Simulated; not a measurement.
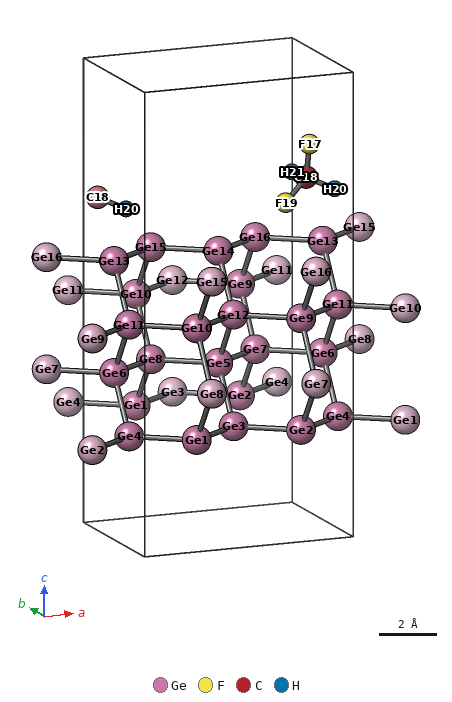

**Figure 1.** The input geometry (ball-and-stick view of the cell of the calculation, with the vacuum cut short, seen slightly off an axis; neighbours outside the cell are drawn fainter; atoms are numbered from 1 in the order of the input). An atom can appear more than once, as a periodic image.

# Ge16H2CF2: geometry relaxation (part 1 of 4)

- system: Ge16H2CF2 (slab, 21 atoms in the cell)
- method: DFT PBE+D3(BJ), scalar-relativistic, plane waves, PAW, no spin polarisation

The structure derives from an entry of the Crystallography Open Database. The input holds or restrains some coordinates. Forces given for the steps count only the free coordinates. It belongs to a series of runs on one base structure; here: 1 CH2F2 a cell, tilted, over a hollow Ge-Ge-Ge site. Figures and captions count atoms from 1; the log counts them from 0 in places.

## Input file
```yaml
crystal:
  lattice:
    - [8.0601468051, 0.0, 0.0]
    - [0.0, 5.6993844632, 0.0]
    - [0.0, 0.0, 26.0703101038]
  atoms:
    - { symbol: Ge, position: [0.25, 0.0, 0.3068624795] }
    - { symbol: Ge, position: [0.75, 0.0, 0.3068624795] }
    - { symbol: Ge, position: [0.5, 0.25, 0.3068624795] }
    - { symbol: Ge, position: [0.0, 0.25, 0.3068624795] }
    - { symbol: Ge, position: [0.5, 0.5, 0.3841548743] }
    - { symbol: Ge, position: [0.0, 0.5, 0.3841548743] }
    - { symbol: Ge, position: [0.75, 0.75, 0.3841548743] }
    - { symbol: Ge, position: [0.25, 0.75, 0.3841548743] }
    - { symbol: Ge, position: [0.75, -0.0021244944, 0.464152811] }
    - { symbol: Ge, position: [0.25, -0.0021244944, 0.464152811] }
    - { symbol: Ge, position: [0.0, 0.2521244944, 0.464152811] }
    - { symbol: Ge, position: [0.5, 0.2521244944, 0.464152811] }
    - { symbol: Ge, position: [0.0, 0.4985261284, 0.5419840628] }
    - { symbol: Ge, position: [0.5, 0.4985261284, 0.5419840628] }
    - { symbol: Ge, position: [0.25, 0.7514738716, 0.5419840628] }
    - { symbol: Ge, position: [0.75, 0.7514738716, 0.5419840628] }
    - { symbol: F, position: [0.871714808, 0.277648986, 0.6925461383] }
    - { symbol: C, position: [0.8779922668, 0.3516997401, 0.6421247972] }
    - { symbol: F, position: [0.75, 0.2495087095, 0.6148639017] }
    - { symbol: H, position: [0.9984510641, 0.2995120574, 0.6249865277] }
    - { symbol: H, position: [0.8653589517, 0.5454126552, 0.6406633646] }
basis:
  ecutwfc: 420
kpoints:
  mp_grid: { grid: [3, 4, 1] }
hamiltonian:
  xc: pbe
  dispersion: d3bj
scf:
  occupations: { method: gaussian, width: 0.1 }
output:
  forces: true
  eigenvalues: true
  write_density: true
  write_potential: true
  elf: true
  volumetric_format: npy
relax:
  adjacent_minimum: "off"
  f_tol: 0.04
  max_steps: 100
  constraints: [{ sites: [0, 1, 2, 3, 4, 5, 6, 7] }]
efield:
  axis: 3
  dipole_correction: true
  ramp_width: 0.04
```

Run on 4 threads of AMD EPYC (Zen 5), 32 GiB of memory available, shared host.

Command:
```bash
dft run input.yaml --threads 4 --pin off --max-ram 10240MiB --backend cpu --events-out ev --progress --plain --runs-dir out
```

## Log
```
Engine: dft, x86_64-unknown-linux-gnu
Pseudopotentials: kind: paw
Pseudopotential: Ge, paw, valence charge 14, recommended cutoff 420 eV (normal), Ge.paw
Pseudopotential: F, paw, valence charge 7, recommended cutoff 420 eV (normal), F.paw
Pseudopotential: C, paw, valence charge 4, recommended cutoff 420 eV (normal), C.paw
Pseudopotential: H, paw, valence charge 1, recommended cutoff 420 eV (normal), H.paw
Functional definition: PBE
  parameter kappa = 0.804
  parameter beta = 0.06672455060314922
  exchange = pbe_x(kappa = kappa, mu = beta*pi^2/3)
  correlation = pbe_c(beta = beta)
Crystal: 21 atoms, lattice volume = 1197.615 Å³
Basis set: ecut = 420 eV, 23515 PW (Γ), exchange–correlation on 108×80×360 points (8 copies of the dense FFT grid, shifted against one another)
Bands: 147, of which v1, the nominal top of the filled ones, is band 122 counted from 1 (121 counted from 0)
Symmetry: 1 space group operations
Space group: P1 (ITA 1), of the structure as read, at distance tolerance 1.1e-4 Å
k-points: 7 of 12 (time reversal used)
Non-local potential: Ge, projectors of the file, l = 0: 2, l = 1: 2, l = 2: 3, l = 3: 1
Non-local potential: F, projectors of the file, l = 0: 2, l = 1: 2, l = 2: 1
Non-local potential: C, projectors of the file, l = 0: 2, l = 1: 2, l = 2: 1
Non-local potential: H, projectors of the file, l = 0: 2, l = 1: 1
PAW form: soft (Blöchl's): semilocal exchange-correlation on the pseudo side does not see the compensation charge
PAW one-centre angular grid: Ge, 590 points (default); XC on 64 Gauss nodes
PAW one-centre angular grid: F, 110 points (default); XC on 64 Gauss nodes
PAW one-centre angular grid: C, 110 points (default); XC on 64 Gauss nodes
PAW one-centre angular grid: H, 110 points (default); XC on 64 Gauss nodes
Initial density: superposition of atomic densities (neutral atoms: chi_scale 0, normalization atom), corrected by the library's trained network
Initial wavefunctions: pseudopotential atomic-orbital guess
Functional: x = pbe(κ = 0.804, μ = 0.2195149727645171), c = pbe(β = 0.06672455060314922)
SCF iter   1: F=—  HF=-70615.325781 eV  |F-HF|=—  |Δ(HF+E_count)|=         —  Δρ=2.71e-3  dr2=6.91e-1  ethr=1.77e-3  p=-0.051 e·Å  D=-7.70e-3 V/Å  ΔV_dip=0.20 eV  dr2_dipole=2.33e-1  V_vac-E_F(+/−)=4.85/4.65 eV  ⟨swp⟩=5.9  Hψ=4369  notcnv=0  defer=44
efield: sawtooth ramp at fractional position 0.9797 (placed from the atoms, in the widest stretch of the axis that holds none; the zero of the levels goes with the place), width 0.0400; the density the first Hamiltonian is built on has a dipole p = -0.051 e·Å; the dipole correction subtracts the counter field D = -7.70e-3 V/Å, which shifts the + side's vacuum level by +0.20 eV against the − side's; the planar-averaged density in the ramp window peaks in size at 3.6e-5 e/Å³
preconditioner: auto → LDOS  [metal: Δε(μ)=0.058 eV  Ē_g=21.291 eV  σ=0.100 eV  W_gap=0.30  n_scr=182 (ndim 8)  ℏωp=16.7 eV  f_vac=0.607  D(μ)=6.78/eV (n_scr^D=18)  β→1.0]
SCF iter   2: F=—  HF=-70615.324468 eV  |F-HF|=—  |Δ(HF+E_count)|=   1.31e-3  Δρ=2.64e-3  dr2=7.08e-1  ethr=2.83e-4  p=-0.091 e·Å  D=-1.37e-2 V/Å  ΔV_dip=0.36 eV  dr2_dipole=2.55e-1  V_vac-E_F(+/−)=4.88/4.52 eV  ⟨swp⟩=2.0  Hψ=1484  notcnv=0  defer=107
SCF iter   3: F=—  HF=-70615.293786 eV  |F-HF|=—  |Δ(HF+E_count)|=   3.07e-2  Δρ=6.54e-4  dr2=8.70e-3  ethr=2.83e-4  p=-0.070 e·Å  D=-1.05e-2 V/Å  ΔV_dip=0.27 eV  dr2_dipole=1.79e-3  V_vac-E_F(+/−)=4.85/4.58 eV  ⟨swp⟩=2.0  Hψ=1045  notcnv=0  defer=107
SCF iter   4: F=—  HF=-70615.293956 eV  |F-HF|=—  |Δ(HF+E_count)|=   1.70e-4  Δρ=4.79e-4  dr2=2.03e-3  ethr=3.57e-6  p=-0.071 e·Å  D=-1.08e-2 V/Å  ΔV_dip=0.28 eV  dr2_dipole=3.92e-5  V_vac-E_F(+/−)=4.85/4.57 eV  ⟨swp⟩=2.1  Hψ=2044  notcnv=0  defer=68
SCF iter   5: F=—  HF=-70615.293597 eV  |F-HF|=—  |Δ(HF+E_count)|=   3.59e-4  Δρ=7.29e-5  dr2=1.06e-4  ethr=8.30e-7  p=-0.071 e·Å  D=-1.08e-2 V/Å  ΔV_dip=0.28 eV  dr2_dipole=1.24e-5  V_vac-E_F(+/−)=4.85/4.57 eV  ⟨swp⟩=3.0  Hψ=1747  notcnv=0  defer=68
SCF iter   6: F=-70615.293657 eV  HF=-70615.293655 eV  |F-HF|=1.50e-6  |Δ(HF+E_count)|=   5.86e-5  Δρ=2.09e-5  dr2=8.36e-6  ethr=1.64e-8  p=-0.071 e·Å  D=-1.08e-2 V/Å  ΔV_dip=0.28 eV  dr2_dipole=3.53e-7  V_vac-E_F(+/−)=4.85/4.57 eV  ⟨swp⟩=18.9  Hψ=9419  notcnv=0
SCF 1 converged in 6 iterations: F = -70615.293657 eV  dr2 = 8.36e-6
  greatest PAW one-centre occupation: 0.998 electrons in one spin orbital (limit 2), on the Ge atom at site 13 (counted from 0), in its partial waves of l = 2
relax step   1: F+E_penalty+E_count = -70615.29365672 eV  Δ(F+E_penalty+E_count) = +0.000e0 eV  max|allowed force component| = 8.278e-1 eV/Å  Δτ_max = 0.0000 Å  (6 SCF iters, dr2 threshold 4.00e-5 eV, accepted)
Initial density: handed on by an earlier stage of this run
Initial wavefunctions: those handed on with the density
iter 1 solved again at ethr=1.43e-4 eV; its pass at ethr=3.10e-3 eV (dr2=3.48e-1 eV) is discarded
SCF iter   1: F=—  HF=-70615.549883 eV  |F-HF|=—  |Δ(HF+E_count)|=         —  Δρ=9.57e-3  dr2=3.48e-1  ethr=1.43e-4  p=-0.071 e·Å  D=-1.08e-2 V/Å  ΔV_dip=0.28 eV  dr2_dipole=1.25e-3  V_vac-E_F(+/−)=4.87/4.58 eV  ⟨swp⟩=1.0  Hψ=4047  notcnv=0  defer=74
efield: sawtooth ramp at fractional position 0.9797 (handed on by an earlier solve), width 0.0400; the density the first Hamiltonian is built on has a dipole p = -0.071 e·Å; the dipole correction subtracts the counter field D = -1.08e-2 V/Å, which shifts the + side's vacuum level by +0.28 eV against the − side's; the planar-averaged density in the ramp window peaks in size at 1.5e-5 e/Å³
preconditioner: auto → LDOS  [metal: Δε(μ)=0.077 eV  Ē_g=21.312 eV  σ=0.100 eV  W_gap=0.39  n_scr=182 (ndim 8)  ℏωp=16.7 eV  f_vac=0.607  D(μ)=7.05/eV (n_scr^D=18)  β→1.0]
SCF iter   2: F=—  HF=-70615.555392 eV  |F-HF|=—  |Δ(HF+E_count)|=   5.51e-3  Δρ=3.96e-3  dr2=2.06e-1  ethr=1.42e-4  p=-0.090 e·Å  D=-1.36e-2 V/Å  ΔV_dip=0.35 eV  dr2_dipole=2.30e-2  V_vac-E_F(+/−)=4.94/4.59 eV  ⟨swp⟩=3.0  Hψ=2008  notcnv=0  defer=74
SCF iter   3: F=—  HF=-70615.515579 eV  |F-HF|=—  |Δ(HF+E_count)|=   3.98e-2  Δρ=1.78e-3  dr2=3.15e-2  ethr=8.44e-5  p=-0.105 e·Å  D=-1.59e-2 V/Å  ΔV_dip=0.42 eV  dr2_dipole=4.04e-3  V_vac-E_F(+/−)=4.99/4.58 eV  ⟨swp⟩=3.0  Hψ=2116  notcnv=0  defer=97
SCF iter   4: F=—  HF=-70615.508918 eV  |F-HF|=—  |Δ(HF+E_count)|=   6.66e-3  Δρ=4.08e-4  dr2=2.13e-3  ethr=1.29e-5  p=-0.092 e·Å  D=-1.38e-2 V/Å  ΔV_dip=0.36 eV  dr2_dipole=1.42e-4  V_vac-E_F(+/−)=4.94/4.58 eV  ⟨swp⟩=3.0  Hψ=1749  notcnv=0  defer=97
SCF iter   5: F=—  HF=-70615.508586 eV  |F-HF|=—  |Δ(HF+E_count)|=   3.32e-4  Δρ=9.41e-5  dr2=9.85e-5  ethr=8.71e-7  p=-0.092 e·Å  D=-1.40e-2 V/Å  ΔV_dip=0.36 eV  dr2_dipole=1.50e-5  V_vac-E_F(+/−)=4.94/4.58 eV  ⟨swp⟩=2.7  Hψ=1887  notcnv=0  defer=98
SCF iter   6: F=-70615.508612 eV  HF=-70615.508610 eV  |F-HF|=2.59e-6  |Δ(HF+E_count)|=   2.36e-5  Δρ=2.21e-5  dr2=8.60e-6  ethr=1.76e-8  p=-0.093 e·Å  D=-1.40e-2 V/Å  ΔV_dip=0.37 eV  dr2_dipole=3.04e-7  V_vac-E_F(+/−)=4.94/4.58 eV  ⟨swp⟩=19.7  Hψ=10678  notcnv=0
SCF 2 converged in 6 iterations: F = -70615.508612 eV  dr2 = 8.60e-6
relax step   2: F+E_penalty+E_count = -70615.50861244 eV  Δ(F+E_penalty+E_count) = -2.150e-1 eV  max|allowed force component| = 3.093e-1 eV/Å  Δτ_max = 0.1950 Å  (6 SCF iters, dr2 threshold 4.28e-5 eV, accepted)
[... from here on the SCF iterations and repeated set-up lines of each step are left out, up to the last step ...]
SCF 3 converged in 8 iterations: F = -70615.660527 eV  dr2 = 1.51e-6
relax step   3: F+E_penalty+E_count = -70615.66052698 eV  Δ(F+E_penalty+E_count) = -1.519e-1 eV  max|allowed force component| = 4.205e-1 eV/Å  Δτ_max = 0.2000 Å  (8 SCF iters, dr2 threshold 5.98e-6 eV, accepted)
SCF 4 converged in 8 iterations: F = -70615.782723 eV  dr2 = 7.35e-6
relax step   4: F+E_penalty+E_count = -70615.78272268 eV  Δ(F+E_penalty+E_count) = -1.222e-1 eV  max|allowed force component| = 3.616e-1 eV/Å  Δτ_max = 0.1948 Å  (8 SCF iters, dr2 threshold 2.47e-5 eV, accepted)
SCF 5 converged in 7 iterations: F = -70615.847341 eV  dr2 = 4.32e-5
relax step   5: F+E_penalty+E_count = -70615.84734115 eV  Δ(F+E_penalty+E_count) = -6.462e-2 eV  max|allowed force component| = 3.631e-1 eV/Å  Δτ_max = 0.1950 Å  (7 SCF iters, dr2 threshold 9.67e-5 eV, accepted)
SCF 6 converged in 6 iterations: F = -70615.888763 eV  dr2 = 7.03e-5
relax step   6: F+E_penalty+E_count = -70615.88876299 eV  Δ(F+E_penalty+E_count) = -4.142e-2 eV  max|allowed force component| = 2.551e-1 eV/Å  Δτ_max = 0.1516 Å  (6 SCF iters, dr2 threshold 9.75e-5 eV, accepted)
SCF 7 converged in 7 iterations: F = -70615.910217 eV  dr2 = 1.26e-5
relax step   7: F+E_penalty+E_count = -70615.91021653 eV  Δ(F+E_penalty+E_count) = -2.145e-2 eV  max|allowed force component| = 1.229e-1 eV/Å  Δτ_max = 0.0758 Å  (7 SCF iters, dr2 threshold 3.21e-5 eV, accepted)
SCF 8 converged in 9 iterations: F = -70615.921250 eV  dr2 = 4.72e-7
relax step   8: F+E_penalty+E_count = -70615.92125029 eV  Δ(F+E_penalty+E_count) = -1.103e-2 eV  max|allowed force component| = 1.224e-1 eV/Å  Δτ_max = 0.2000 Å  (9 SCF iters, dr2 threshold 3.51e-6 eV, accepted)
SCF 9 converged in 8 iterations: F = -70615.924763 eV  dr2 = 1.03e-6
relax step   9: F+E_penalty+E_count = -70615.92476287 eV  Δ(F+E_penalty+E_count) = -3.513e-3 eV  max|allowed force component| = 4.838e-2 eV/Å  Δτ_max = 0.1178 Å  (8 SCF iters, dr2 threshold 3.48e-6 eV, accepted)
SCF 10 converged in 10 iterations: F = -70615.925154 eV  dr2 = 3.61e-8
relax step  10: F+E_penalty+E_count = -70615.92515418 eV  Δ(F+E_penalty+E_count) = -3.913e-4 eV  max|allowed force component| = 3.935e-1 eV/Å  Δτ_max = 0.1932 Å  (10 SCF iters, accepted)
SCF 11 converged in 6 iterations: F = -70615.934601 eV  dr2 = 1.21e-5
relax step  11: F+E_penalty+E_count = -70615.93460051 eV  Δ(F+E_penalty+E_count) = -9.446e-3 eV  max|allowed force component| = 9.949e-2 eV/Å  Δτ_max = 0.0427 Å  (6 SCF iters, dr2 threshold 2.42e-5 eV, accepted)
SCF 12 converged in 9 iterations: F = -70615.938882 eV  dr2 = 8.26e-8
relax step  12: F+E_penalty+E_count = -70615.93888151 eV  Δ(F+E_penalty+E_count) = -4.281e-3 eV  max|allowed force component| = 9.792e-2 eV/Å  Δτ_max = 0.1321 Å  (9 SCF iters, accepted)
SCF 13 converged in 10 iterations: F = -70615.944937 eV  dr2 = 1.88e-8
relax step  13: F+E_penalty+E_count = -70615.94493695 eV  Δ(F+E_penalty+E_count) = -6.055e-3 eV  max|allowed force component| = 1.496e-1 eV/Å  Δτ_max = 0.1950 Å  (10 SCF iters, accepted)
SCF 14 converged in 6 iterations: F = -70615.949784 eV  dr2 = 5.06e-6
relax step  14: F+E_penalty+E_count = -70615.94978376 eV  Δ(F+E_penalty+E_count) = -4.847e-3 eV  max|allowed force component| = 1.798e-1 eV/Å  Δτ_max = 0.1978 Å  (6 SCF iters, dr2 threshold 2.17e-5 eV, accepted)
SCF 15 converged in 6 iterations: F = -70615.953339 eV  dr2 = 3.32e-6
relax step  15: F+E_penalty+E_count = -70615.95333948 eV  Δ(F+E_penalty+E_count) = -3.556e-3 eV  max|allowed force component| = 2.160e-1 eV/Å  Δτ_max = 0.1861 Å  (6 SCF iters, dr2 threshold 3.23e-5 eV, accepted)
SCF 16 converged in 5 iterations: F = -70615.956729 eV  dr2 = 1.46e-5
relax step  16: F+E_penalty+E_count = -70615.95672888 eV  Δ(F+E_penalty+E_count) = -3.389e-3 eV  max|allowed force component| = 1.146e-1 eV/Å  Δτ_max = 0.1055 Å  (5 SCF iters, dr2 threshold 4.66e-5 eV, accepted)
SCF 17 converged in 6 iterations: F = -70615.960158 eV  dr2 = 3.35e-6
relax step  17: F+E_penalty+E_count = -70615.96015826 eV  Δ(F+E_penalty+E_count) = -3.429e-3 eV  max|allowed force component| = 4.441e-2 eV/Å  Δτ_max = 0.1962 Å  (6 SCF iters, dr2 threshold 3.70e-6 eV, accepted)
SCF 18 converged in 8 iterations: F = -70615.961995 eV  dr2 = 7.76e-8
relax step  18: F+E_penalty+E_count = -70615.96199502 eV  Δ(F+E_penalty+E_count) = -1.837e-3 eV  max|allowed force component| = 3.383e-2 eV/Å  Δτ_max = 0.1606 Å  (8 SCF iters, accepted)
SCF 19 converged in 9 iterations: F = -70615.964952 eV  dr2 = 2.09e-8
relax step  19: F+E_penalty+E_count = -70615.96495161 eV  Δ(F+E_penalty+E_count) = -2.957e-3 eV  max|allowed force component| = 5.856e-2 eV/Å  Δτ_max = 0.1963 Å  (9 SCF iters, accepted)
SCF 20 converged in 7 iterations: F = -70615.969092 eV  dr2 = 1.08e-6
relax step  20: F+E_penalty+E_count = -70615.96909178 eV  Δ(F+E_penalty+E_count) = -4.140e-3 eV  max|allowed force component| = 7.576e-2 eV/Å  Δτ_max = 0.1977 Å  (7 SCF iters, dr2 threshold 1.99e-6 eV, accepted)
SCF 21 converged in 8 iterations: F = -70615.973641 eV  dr2 = 1.94e-7
relax step  21: F+E_penalty+E_count = -70615.97364121 eV  Δ(F+E_penalty+E_count) = -4.549e-3 eV  max|allowed force component| = 5.964e-2 eV/Å  Δτ_max = 0.1917 Å  (8 SCF iters, dr2 threshold 5.74e-6 eV, accepted)
SCF 22 converged in 7 iterations: F = -70615.977971 eV  dr2 = 1.36e-6
relax step  22: F+E_penalty+E_count = -70615.97797080 eV  Δ(F+E_penalty+E_count) = -4.330e-3 eV  max|allowed force component| = 4.407e-2 eV/Å  Δτ_max = 0.1915 Å  (7 SCF iters, dr2 threshold 2.20e-6 eV, accepted)
SCF 23 converged in 10 iterations: F = -70615.981619 eV  dr2 = 1.39e-8
relax step  23: F+E_penalty+E_count = -70615.98161879 eV  Δ(F+E_penalty+E_count) = -3.648e-3 eV  max|allowed force component| = 6.218e-2 eV/Å  Δτ_max = 0.1932 Å  (10 SCF iters, accepted)
SCF 24 converged in 9 iterations: F = -70615.984072 eV  dr2 = 6.38e-8
relax step  24: F+E_penalty+E_count = -70615.98407217 eV  Δ(F+E_penalty+E_count) = -2.453e-3 eV  max|allowed force component| = 1.135e-1 eV/Å  Δτ_max = 0.1941 Å  (9 SCF iters, dr2 threshold 2.11e-6 eV, accepted)
SCF 25 converged in 6 iterations: F = -70615.984863 eV  dr2 = 2.66e-6
relax step  25: F+E_penalty+E_count = -70615.98486312 eV  Δ(F+E_penalty+E_count) = -7.909e-4 eV  max|allowed force component| = 1.436e-1 eV/Å  Δτ_max = 0.1384 Å  (6 SCF iters, dr2 threshold 1.29e-5 eV, accepted)
SCF 26 converged in 5 iterations: F = -70615.985446 eV  dr2 = 1.84e-6
relax step  26: F+E_penalty+E_count = -70615.98544609 eV  Δ(F+E_penalty+E_count) = -5.830e-4 eV  max|allowed force component| = 8.376e-2 eV/Å  Δτ_max = 0.0168 Å  (5 SCF iters, dr2 threshold 2.06e-5 eV, accepted)
SCF 27 converged in 7 iterations: F = -70615.986097 eV  dr2 = 8.81e-7
relax step  27: F+E_penalty+E_count = -70615.98609696 eV  Δ(F+E_penalty+E_count) = -6.509e-4 eV  max|allowed force component| = 1.950e-2 eV/Å  Δτ_max = 0.0917 Å  (7 SCF iters, dr2 threshold 2.39e-6 eV, accepted)
iter 1 solved again at ethr=3.62e-10 eV; its pass at ethr=3.10e-3 eV (dr2=8.83e-7 eV) is discarded
SCF iter   1: F=—  HF=-70615.985793 eV  |F-HF|=—  |Δ(HF+E_count)|=         —  Δρ=5.12e-6  dr2=8.82e-7  ethr=3.62e-10  p=0.017 e·Å  D=2.60e-3 V/Å  ΔV_dip=-0.07 eV  dr2_dipole=2.26e-10  V_vac-E_F(+/−)=4.63/4.70 eV  ⟨swp⟩=1.0  Hψ=2436  notcnv=0
efield: sawtooth ramp at fractional position 0.9797 (handed on by an earlier solve), width 0.0400; the density the first Hamiltonian is built on has a dipole p = 0.017 e·Å; the dipole correction subtracts the counter field D = 2.60e-3 V/Å, which shifts the + side's vacuum level by -0.07 eV against the − side's; the planar-averaged density in the ramp window peaks in size at 1.2e-5 e/Å³
preconditioner: auto → LDOS  [metal: Δε(μ)=0.039 eV  Ē_g=21.279 eV  σ=0.100 eV  W_gap=0.22  n_scr=182 (ndim 8)  ℏωp=16.7 eV  f_vac=0.604  D(μ)=15.64/eV (n_scr^D=80)  β→1.0]
SCF iter   2: F=—  HF=-70615.986098 eV  |F-HF|=—  |Δ(HF+E_count)|=   3.05e-4  Δρ=3.37e-6  dr2=3.15e-7  ethr=3.62e-10  p=0.017 e·Å  D=2.61e-3 V/Å  ΔV_dip=-0.07 eV  dr2_dipole=1.63e-11  V_vac-E_F(+/−)=4.63/4.70 eV  ⟨swp⟩=2.0  Hψ=1769  notcnv=0
SCF iter   3: F=—  HF=-70615.986098 eV  |F-HF|=—  |Δ(HF+E_count)|=   1.04e-7  Δρ=6.42e-6  dr2=3.72e-7  ethr=1.29e-10  p=0.017 e·Å  D=2.60e-3 V/Å  ΔV_dip=-0.07 eV  dr2_dipole=1.88e-9  V_vac-E_F(+/−)=4.63/4.70 eV  ⟨swp⟩=3.0  Hψ=1864  notcnv=0
SCF iter   4: F=-70615.986098 eV  HF=-70615.986098 eV  |F-HF|=2.91e-11  |Δ(HF+E_count)|=   7.97e-8  Δρ=1.02e-6  dr2=2.63e-8  ethr=4.10e-11  p=0.017 e·Å  D=2.60e-3 V/Å  ΔV_dip=-0.07 eV  dr2_dipole=6.19e-10  V_vac-E_F(+/−)=4.63/4.70 eV  ⟨swp⟩=10.3  Hψ=7112  notcnv=0
SCF 28 converged in 4 iterations: F = -70615.986098 eV  dr2 = 2.63e-8
relax step  28: F+E_penalty+E_count = -70615.98609754 eV  Δ(F+E_penalty+E_count) = -5.748e-7 eV  max|allowed force component| = 1.967e-2 eV/Å  Δτ_max = 0.0000 Å  (4 SCF iters, accepted)
```

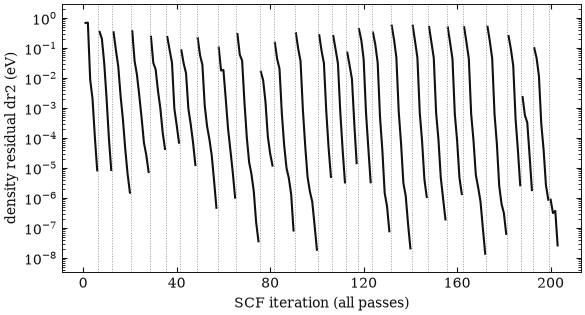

**Figure 2.** Convergence of the self-consistent field: density residual dr2 against the SCF iteration. The dotted lines part the SCF passes of the relaxation: geometry steps, rejected trials and re-solves on a re-selected basis. The 28 passes take 4 to 10 iterations each, 203 in all.

Timing: the PBE+D3(BJ) relaxation behind this (21 atoms in its input) needed 7.2 min on 4 threads of AMD EPYC 9R45 (Zen 5). The machine was shared, and the program was a development build.
